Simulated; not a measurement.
## A series of single points on AlCu₃

System: AlCu₃ (4 atoms in the cell).
Method: Kohn-Sham DFT of a periodic cell, PBEsol, built-in PAW, no spin polarisation.

The 5 runs differ only in the geometry, by a strain of the cell at fixed fractional positions. Against run 3, the strain is εxy = η. The structure derives from a Materials Project entry.

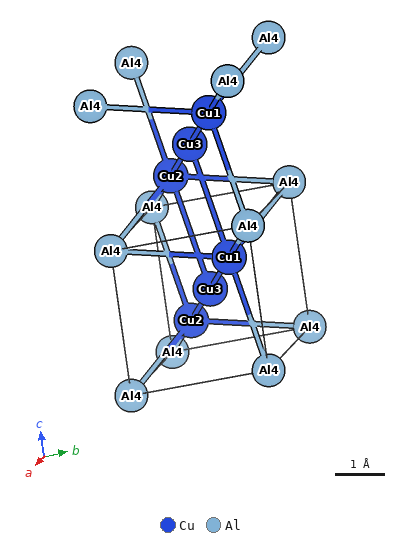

Figure 1. The structure of run 3 (ball-and-stick view of the reduced cell, repeated 1 × 1 × 2, seen slightly off an axis; atoms are numbered from 1 in the order of the input).

**Input of run 3**
```yaml
crystal:
  lattice:
    - [-0.0144400549, 2.888010988, 2.888010988]
    - [2.888010988, -0.0144400549, 2.888010988]
    - [2.8735709331, 2.8735709331, 0.0]
  atoms:
    - { symbol: Cu, position: [0.75, 0.75, 0.75] }
    - { symbol: Cu, position: [0.25, 0.25, 0.25] }
    - { symbol: Cu, position: [0.5, 0.5, 0.5] }
    - { symbol: Al, position: [0.0, 0.0, 0.0] }
hamiltonian:
  xc: pbesol
  pseudopotentials: { kind: paw }
kpoints:
  mp_grid: { grid: [7, 7, 7] }
scf:
  occupations: { method: fermi_dirac, width: 0.05 }
output:
  forces: true
  stress: true
  eigenvalues: true
```

Command:
```bash
dft run input.yaml --threads 2 --pin off --max-ram 5632MiB --backend cpu --events-out ev --progress --plain --runs-dir out
```

Run 2 differs from it as follows:
```diff
-    - [-0.0144400549, 2.888010988, 2.888010988]
-    - [2.888010988, -0.0144400549, 2.888010988]
-    - [2.8735709331, 2.8735709331, 0.0]
+    - [-0.0288801099, 2.888010988, 2.888010988]
+    - [2.888010988, -0.0288801099, 2.888010988]
+    - [2.8591308781, 2.8591308781, 0.0]
```

**Results, with one run withheld**

```tsv
run	strain parameter η (%)	free energy per atom, from the lowest run given (meV)	pressure (GPa)
1	−1.5000	7.57	−0.59
2	−0.5000	?	?
3	0.0000	0.48	−0.89
4	0.5000	0.00	−0.91
5	1.0000	0.48	−0.89
```

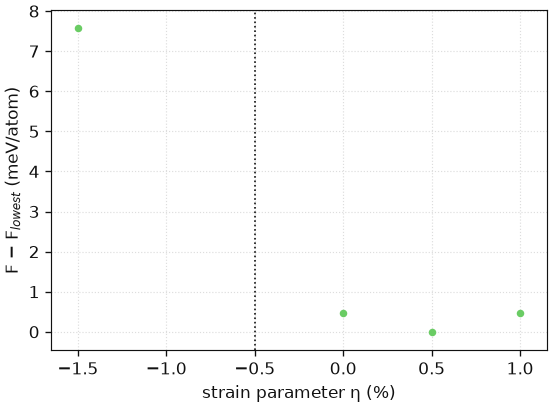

Figure 2. Free energy per atom of the runs given; the dotted line marks run 2.

What should run 2 give?

A quadratic polynomial in the coordinate, fitted to the 4 runs given, misses them by under 0.01 meV per atom. With x = η − 0.0000, it reads F = 0.47696 − 1.8908 x + 1.892 x² (meV per atom). At run 2 it gives 1.90 meV per atom, and the run itself gives 1.90. The fit has its minimum at η = 0.4997 %.

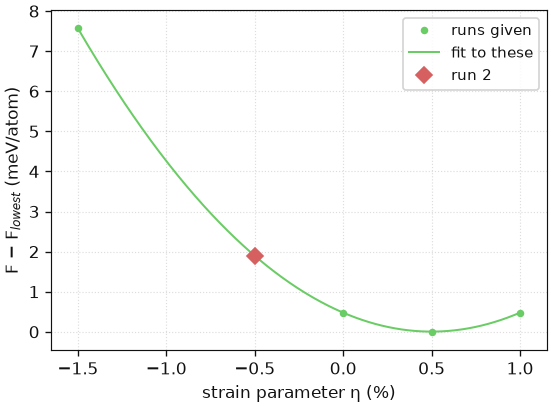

Figure 3. The fit and the withheld run.

**Output, shortened to warnings, some set-up lines, iterations and results (run 2)**
```
Basis set: ecut = 420 eV, 941 PW (Γ), exchange–correlation on 60×60×60 points (8 copies of the dense FFT grid, shifted against one another)
Symmetry: 8 space group operations
k-points: 64 of 343
Initial density: superposition of atomic densities (neutral atoms: chi_scale 0, normalization atom), corrected by the library's trained network
[...]
SCF iter   1: F=—  HF=-20291.611392 eV  |F-HF|=—  |Δ(HF+E_count)|=         —  Δρ=1.36e-2  dr2=4.48e-2  ethr=1.77e-3  ⟨swp⟩=5.5  Hψ=8096  notcnv=0  defer=19
SCF iter   2: F=—  HF=-20291.600848 eV  |F-HF|=—  |Δ(HF+E_count)|=   1.05e-2  Δρ=2.04e-3  dr2=1.22e-3  ethr=7.47e-5  ⟨swp⟩=2.0  Hψ=4191  notcnv=0  defer=78
SCF iter   3: F=—  HF=-20291.600248 eV  |F-HF|=—  |Δ(HF+E_count)|=   6.00e-4  Δρ=7.37e-4  dr2=8.95e-5  ethr=2.04e-6  ⟨swp⟩=2.0  Hψ=3945  notcnv=0  defer=78
SCF iter   4: F=—  HF=-20291.600273 eV  |F-HF|=—  |Δ(HF+E_count)|=   2.55e-5  Δρ=1.06e-4  dr2=3.60e-6  ethr=1.49e-7  ⟨swp⟩=1.0  Hψ=2227  notcnv=0  defer=78
SCF iter   5: F=—  HF=-20291.600272 eV  |F-HF|=—  |Δ(HF+E_count)|=   8.90e-7  Δρ=3.31e-5  dr2=3.02e-7  ethr=6.01e-9  ⟨swp⟩=2.0  Hψ=3567  notcnv=0  defer=78
SCF iter   6: F=-20291.600272 eV  HF=-20291.600272 eV  |F-HF|=4.41e-9  |Δ(HF+E_count)|=   5.08e-8  Δρ=5.00e-6  dr2=6.68e-9  ethr=1.67e-10  ⟨swp⟩=7.4  Hψ=9240  notcnv=0
SCF 1 converged in 6 iterations: F = -20291.600272 eV  dr2 = 6.68e-9
SCF converged after 6 iterations
Free energy (F): -20291.600272 eV
Harris-Foulkes:  -20291.600272 eV  (|F-HF|=4.41e-9)
Internal energy: -20291.596434 eV  (E = F + TS)
E sigma→0 (E₀):  -20291.598353 eV
Entropy (-TS):   -0.003838 eV (-0.960 meV/atom)
Fermi energy:    15.348876 eV
--- Per-component energies (eV) ---
  E_band       = -1157.496924
  E_kinetic    = 926.170432
  E_local      = -13885.204364  (includes V_loc(G=0)·N_el)
  E_nonlocal   = 1181.727987
  E_hartree    = 6172.814280
  E_xc         = -308.789587
  E_vxc        = -378.390096  (∫ρ·V_xc dr)
  E_paw        = -5331.258950  (= ΣΔE_a)
  E_vpaw       = -1347.429693  (= ΣTr[D̂ρ^β])
  E_aug_tail   = 0.000784  (compensation charges beyond the density's cutoff)
  E_ewald      = -9047.694763
  E_core_change = 0.637746  (= ΣΔE_core)
  E_smearing   = -0.003838  (= −TS)
  E_closure    = -0.000000  (closes the sum)
  Σ components = -20291.600272   (vs F -20291.600272, Δ=0.00e0)
--- Forces (eV/Å), atoms counted from 1 ---
  atom   1  Cu     0.00000000     0.00000000     0.00196325
  atom   2  Cu    -0.00000000    -0.00000000    -0.00196325
  atom   3  Cu     0.00000000     0.00000000    -0.00000000
  atom   4  Al     0.00000000     0.00000000     0.00000000
  max |Σ_I F_I| component: 9.54e-18 eV/Å
--- Stress (GPa, compression-positive) ---
       -0.814898       2.534036       0.000000
        2.534036      -0.814898       0.000000
        0.000000       0.000000      -0.856277
  P = ⅓ Tr σ = -0.8287 GPa (-8.287 kbar)
```

Cost: 5 timed runs behind this (PBEsol single point; inputs of 4 atoms) needed 0.89 to 2.6 s of wall time each (median 2.2 s), on 2 threads of Arm Neoverse V2. The hosts were shared, and the program was a development build.
